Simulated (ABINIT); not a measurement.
# BaO2 (I4/mmm): G0W0 with ABINIT, start to end, part 3 of 3

How does a plane-wave GW calculation on BaO2 (I4/mmm) run from the first input to the gap?

ABINIT 10.8.3; LDA and many-body steps on it, plane waves. Known limits of the many-body steps: not at the basis limit; no spin-orbit coupling.

So far. Step 3 (Bands along the symmetry lines): The gap is 1.995 eV, as in the run before at this level. Step 4 (Empty states on the mesh, 4×4×4 mesh, 43 bands): On this mesh the gap is 1.995 eV.

## (5) Screening, 4×4×4 mesh, 39 bands, screening to 87.1 eV

The RPA dielectric matrix is built and inverted for each q.

This step: RPA screening on LDA, plane waves, norm-conserving pseudopotentials.

run.abi

```
acell 3*1.0 Angstrom
rprim 
  -1.900800000000 1.900800000000 3.389300000000
  1.900800000000 -1.900800000000 3.389300000000
  1.900800000000 1.900800000000 -3.389300000000
ntypat 2
znucl 56 8
natom 3
typat 1 2 2
xred 
  0.000000000000 0.000000000000 0.000000000000
  0.390700000000 0.390700000000 0.000000000000
  0.609300000000 0.609300000000 0.000000000000
pp_dirpath "pseudos"
pseudos "Ba.upf, O.upf"
ecut 36
ngkpt 4 4 4
nshiftk 1
shiftk 0 0 0
kptopt 1
chksymbreak 0
istwfk *1
occopt 1
irdwfk 1
optdriver 3
nband 39
ecuteps 3.2
inclvkb 2
awtr 1
symchi 1
indata_prefix "in"
outdata_prefix "out"
tmpdata_prefix "tmp"
```

Started as:

```
$ OMP_NUM_THREADS=1 mpirun -n 4 abinit run.abi > log
```

Numbers of over 12 decimals in the logs are rounded to 6 here.

The log of the run:

```text
.Version 10.8.3 of ABINIT. v10.8.2 released Aug 2026.

 Symmetries : space group I4/m m m (#139); Bravais tI (body-center tetrag.)
[... echo of the input left out ...]
== DATASET  1 ==================================================================
-   mpi_nproc: 4, omp_nthreads: 1 (-1 if OMP is not activated)

--- !DatasetInfo
iteration_state: {dtset: 1, }
dimensions: {natom: 3, nkpt: 13, mband: 39, nsppol: 1, nspinor: 1, nspden: 1, mpw: 3438, }
cutoff_energies: {ecut:  36.0, pawecutdg:  -1.0, }
electrons: {nelect:   2.20000000E+01, charge:   0.00000000E+00, occopt:   1.00000000E+00, tsmear:   1.00000000E-02, }

 SCREENING: Calculation of the susceptibility and dielectric matrices

 Based on a program developped by R.W. Godby, V. Olevano, G. Onida, and L. Reining.
 Incorporated in ABINIT by V. Olevano, G.-M. Rignanese, and M. Torrent.
.Using double precision arithmetic ; gwpc =  8

[... cell and pseudopotentials left out ...]
--------------------------------------------------------------------------------

 ==== K-mesh for the wavefunctions ====
 Number of points in the irreducible wedge :    13
[... list of points left out ...]
 Together with 16 symmetry operations and time-reversal symmetry
 yields    64 points in the full Brillouin Zone.

 ==== Q-mesh for the screening function ====
 Number of points in the irreducible wedge :    13
[... list of points left out ...]
 Together with 16 symmetry operations and time-reversal symmetry
 yields    64 points in the full Brillouin Zone.

 setmesh: FFT mesh size selected  =    45x   45x   45
          total number of points  =        91125

 vcoul_init : cutoff-mode = AUXILIARY_FUNCTION
 q-points for optical limit:   1
     1)      0.000010    0.000020    0.000030

- screening: taking advantage of time-reversal symmetry
- Maximum band index for partially occupied states nbvw = 11
- Remaining bands to be divided among processors   nbcw = 28
- Number of bands treated by each node ~7

 Number of electrons calculated from density =   22.0000; Expected =   22.0000
 average of density, n =  0.066555
 r_s =    1.5308
 omega_plasma =   24.8855 [eV]

 calculating chi0 at frequencies [eV] :
  1    0.000000E+00    0.000000E+00
  2    0.000000E+00    2.488555E+01

--------------------------------------------------------------------------------
  q-point number  1        q = ( 0.000000, 0.000000, 0.000000) [r.l.u.]
--------------------------------------------------------------------------------
[... chi0 elements left out ...]
 For q-point:  0.000010 0.000020 0.000030
  dielectric constant =   3.4536
  dielectric constant without local fields =   3.7820

  Average fulfillment of the sum rule on Im[epsilon] for q-point    1 :     41.76  [%]
[... wings left out ...]
  q-point number  2        q = ( 0.250000, 0.000000, 0.000000) [r.l.u.]
--------------------------------------------------------------------------------
[... chi0 elements left out ...]
  Average fulfillment of the sum rule on Im[epsilon] for q-point    2 :     64.15  [%]

 [... 11 further q-points ...]
```

Wall time 2.8 min (4 MPI ranks of Intel Xeon Platinum 8259CL at 2.50GHz (Skylake/Cascade Lake), shared host); peak memory 1.8 GiB; 11 min of CPU time.

This step gave:

| Quantity | Value |
| --- | --- |
| ε∞ with local fields, on this mesh, along the program's q direction | 3.454 |
| the same without local fields | 3.782 |
| plasma frequency | 24.89 eV |
| plane waves in the screening matrix | 89 |

Local fields lower ε∞ by 9 %.

## (6) Self-energy, 4×4×4 mesh, 39 bands, screening to 87.1 eV

The self-energy is evaluated for the states that the input lists, and the levels follow from it, in one-shot runs by the linearised quasiparticle equation.

This step: G0W0 on LDA, plane waves, norm-conserving pseudopotentials.

Edit run.abi of step 5 so:

```diff
@@ -24,8 +24,17 @@
 irdwfk 1
-optdriver 3
+optdriver 4
 nband 39
+gwcalctyp 0
+ecutsigx 36
+symsigma 1
+nkptgw 2
+kptgw 
+  0.5000000000 0.5000000000 0.5000000000
+  0.0000000000 0.0000000000 0.0000000000
+bdgw 
+  10 13
+  10 13
 ecuteps 3.2
-inclvkb 2
-awtr 1
-symchi 1
+irdscr 1
+ppmodel 1
 indata_prefix "in"
```

The log of the run:

```text
.Version 10.8.3 of ABINIT. v10.8.2 released Aug 2026.

 Symmetries : space group I4/m m m (#139); Bravais tI (body-center tetrag.)
[... echo of the input left out ...]
== DATASET  1 ==================================================================
-   mpi_nproc: 4, omp_nthreads: 1 (-1 if OMP is not activated)

--- !DatasetInfo
iteration_state: {dtset: 1, }
dimensions: {natom: 3, nkpt: 13, mband: 39, nsppol: 1, nspinor: 1, nspden: 1, mpw: 3438, }
cutoff_energies: {ecut:  36.0, pawecutdg:  -1.0, }
electrons: {nelect:   2.20000000E+01, charge:   0.00000000E+00, occopt:   1.00000000E+00, tsmear:   1.00000000E-02, }

 SIGMA: Calculation of the GW corrections

 Based on a program developped by R.W. Godby, V. Olevano, G. Onida, and L. Reining.
 Incorporated in ABINIT by V. Olevano, G.-M. Rignanese, and M. Torrent.
.Using double precision arithmetic ; gwpc =  8

[... cell and pseudopotentials left out ...]
--------------------------------------------------------------------------------

 ==== K-mesh for the wavefunctions ====
 Number of points in the irreducible wedge :    13
[... list of points left out ...]
 Together with 16 symmetry operations and time-reversal symmetry
 yields    64 points in the full Brillouin Zone.

 ==== Q-mesh for screening function ====
 Number of points in the irreducible wedge :    13
[... list of points left out ...]
 Together with 16 symmetry operations and time-reversal symmetry
 yields    64 points in the full Brillouin Zone.

 vcoul_init : cutoff-mode = AUXILIARY_FUNCTION
 q-points for optical limit:   1
     1)      0.000010    0.000020    0.000030
 setmesh: FFT mesh size selected  =    72x   72x   72
          total number of points  =       373248

 Number of electrons calculated from density =   22.0000; Expected =   22.0000
 average of density, n =  0.066555
 r_s =    1.5308
 omega_plasma =   24.8855 [eV]

 === KS Band Gaps ===
  >>>> For spin  1
   Minimum direct gap =   1.9955 [eV], located at k-point      :   0.5000  0.5000  0.5000
   Fundamental gap    =   1.9955 [eV], Top of valence bands at :   0.5000  0.5000  0.5000
                                       Bottom of conduction at :   0.5000  0.5000  0.5000
 SIGMA fundamental parameters:
 PLASMON POLE MODEL  1
 number of plane-waves for SigmaX                 3385
 number of plane-waves for SigmaC and W             89
 number of plane-waves for wavefunctions          3385
 number of bands                                    39
 number of independent spin polarizations            1
 number of spinorial components                      1
 number of k-points in IBZ                          13
 number of q-points in IBZ                          13
 number of symmetry operations                      16
 number of k-points in BZ                           64
 number of q-points in BZ                           64
 number of frequencies for dSigma/dE                 9
 frequency step for dSigma/dE [eV]                0.25
 number of omega for Sigma on real axis              0
 max omega for Sigma on real axis  [eV]           0.00
 zcut for avoiding poles [eV]                     0.10

 EPSILON^-1 parameters (SCR file):
 dimension of the eps^-1 matrix on file             89
 dimension of the eps^-1 matrix used                89
 number of plane-waves for wavefunctions          3385
 number of bands                                    39
 number of q-points in IBZ                          13
 number of frequencies                               2
 number of real frequencies                          1
 number of imag frequencies                          1

 matrix elements of self-energy operator (all in [eV])

 Perturbative Calculation

--- !SelfEnergy_ee
iteration_state: {dtset: 1, }
kpoint     : [   0.500,    0.500,    0.500, ]
spin       : 1
KS_gap     :    1.995
QP_gap     :    3.959
Delta_QP_KS:    1.963
data: !SigmaeeData |
     Band     E0 <VxcDFT>   SigX SigC(E0)      Z dSigC/dE  Sig(E)    E-E0       E
       10   5.349 -19.887 -25.615   5.057   0.788  -0.269 -20.416  -0.529   4.819
       11   5.349 -19.887 -25.615   5.057   0.788  -0.269 -20.416  -0.529   4.819
       12   7.344  -9.380  -4.470  -3.250   0.863  -0.158  -7.946   1.434   8.778
       13   9.523 -19.139 -12.076  -3.966   0.793  -0.261 -16.682   2.458  11.980

--- !SelfEnergy_ee
iteration_state: {dtset: 1, }
kpoint     : [   0.000,    0.000,    0.000, ]
spin       : 1
KS_gap     :    4.392
QP_gap     :    6.711
Delta_QP_KS:    2.319
data: !SigmaeeData |
     Band     E0 <VxcDFT>   SigX SigC(E0)      Z dSigC/dE  Sig(E)    E-E0       E
       10   4.146 -17.593 -23.245   4.747   0.791  -0.264 -18.309  -0.716   3.430
       11   4.146 -17.593 -23.245   4.747   0.791  -0.264 -18.309  -0.716   3.430
       12   8.538  -9.924  -4.713  -3.349   0.861  -0.162  -8.321   1.603  10.141
       13   9.789 -10.366  -5.172  -3.398   0.859  -0.164  -8.824   1.542  11.332

== END DATASET(S) ==============================================================
================================================================================

 -outvars: echo values of variables after computation  --------
           etotal      0.0000000000E+00
            nband          39
             nkpt          13
          spgroup         139
 [... the other variables as echoed above ...]

 Calculation completed.
```

Wall time 22 s (4 MPI ranks); peak memory 1.9 GiB; 88 s of CPU time.

This step gave:

| Property | Result |
| --- | --- |
| G0W0 gap on the points computed | 3.959 eV |
| starting gap on the mesh | 1.995 eV |
| k of the valence top | 0.5, 0.5, 0.5 |
| k of the conduction bottom | 0.5, 0.5, 0.5 |
| Z at the valence top | 0.788 |
| Z at the conduction bottom | 0.863 |
| least direct G0W0 gap on the computed points | 3.959 eV |

The gap on the mesh goes from 2.00 eV to 3.96 eV, a correction of +1.96 eV.

Limits: finite bands, cutoff and mesh; no spin-orbit coupling. v1 is the top filled band, c1 the lowest empty one. Levels before and after the correction, in eV, zero at the valence-band top of each column:

|  | conduction bottom | valence top |
| --- | --- | --- |
| Kohn-Sham | 2.00 | 0.00 |
| G0W0 | 3.96 | 0.00 |

|  | level | energy (eV) |
| --- | --- | --- |
| Kohn-Sham | (0.5 0.5 0.5) v2-v1 | 0.000 |
| Kohn-Sham | (0.5 0.5 0.5) c1 | 1.995 |
| Kohn-Sham | (0.5 0.5 0.5) c2 | 4.174 |
| G0W0 | (0.5 0.5 0.5) v2-v1 | 0.000 |
| G0W0 | (0.5 0.5 0.5) c1 | 3.959 |
| G0W0 | (0.5 0.5 0.5) c2 | 7.161 |

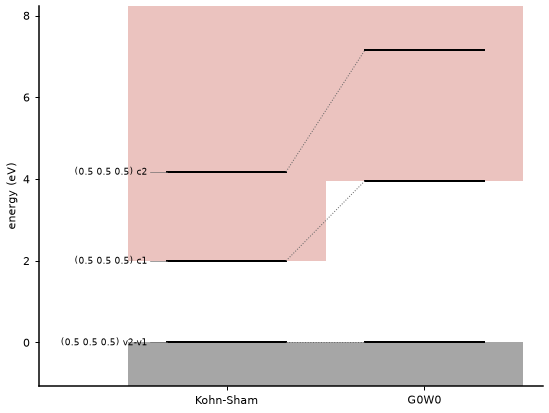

Levels before and after the correction. Shaded: valence and conduction bands.

## (7) Where the time went

Times are wall times on 4 MPI ranks of Intel Xeon Platinum 8259CL at 2.50GHz (Skylake/Cascade Lake), shared host. The host was busy with other work, so they are no guide to cost.

| step | time | share | memory (GiB) |
| --- | --- | --- | --- |
| ground state | 86 s | 23 % | 0.41 |
| bands along the symmetry lines | 60 s | 16 % | 0.37 |
| empty states on the mesh | 34 s | 9 % | 0.33 |
| screening | 2.8 min | 45 % | 1.8 |
| self-energy | 22 s | 6 % | 1.9 |

## (8) What came out

```
LDA gap              : 2.00 eV, direct
G0W0 gap on the mesh : 3.96 eV
GW settings          : 4×4×4 mesh, 39 bands, screening to 87.1 eV, Godby-Needs plasmon pole
known limits         : not at the basis limit; no spin-orbit coupling
```

What this shows: G0W0 moves the gap on the mesh from 2.00 eV to 3.96 eV (+1.96 eV), with Z of 0.79 and 0.86 at the edges. Local fields lower the RPA ε∞ on this mesh from 3.78 to 3.45. Only 2 of the mesh's irreducible points were corrected, so a valley elsewhere could overtake. The dearest step here is «screening». Bands and cutoff are finite, so the gap is not at the basis limit. The miss can reach some tenths of an eV and take either sign; the mesh is an error of its own. In the G0W0 run levels were corrected at 2 k points alone, so a gap called «on the mesh» is the least over those, and an edge elsewhere would be missed. The many-body steps are scalar-relativistic: spin-orbit coupling is not in them.

[Paths, hosts, dates, memory and timing lines, banners, echoed tables and standing remarks are left out of the program output.]

[Logs are printed without paths, hosts, clocks, repeated set-up lines and the standing remarks that a program may print on its own settings, such as how far it seeks lower states.]

[Runs of the session that timed out or met a known fault of the program may be left out.]

[Hosts, paths, dates, database ids (printed as entryN), source tags and the programs' standing remarks are cut or masked in the printed files.]

[G0W0 gaps are taken among the corrected bands and points alone; a level outside them can change the order at an edge.]

[Where the unnamed code stands beside ABINIT at settings called matched, ABINIT's density can come from a denser mesh and the files from another edition; pairs whose starting gaps differed by over 0.03 eV were left out, so agreement reads better than it is.]
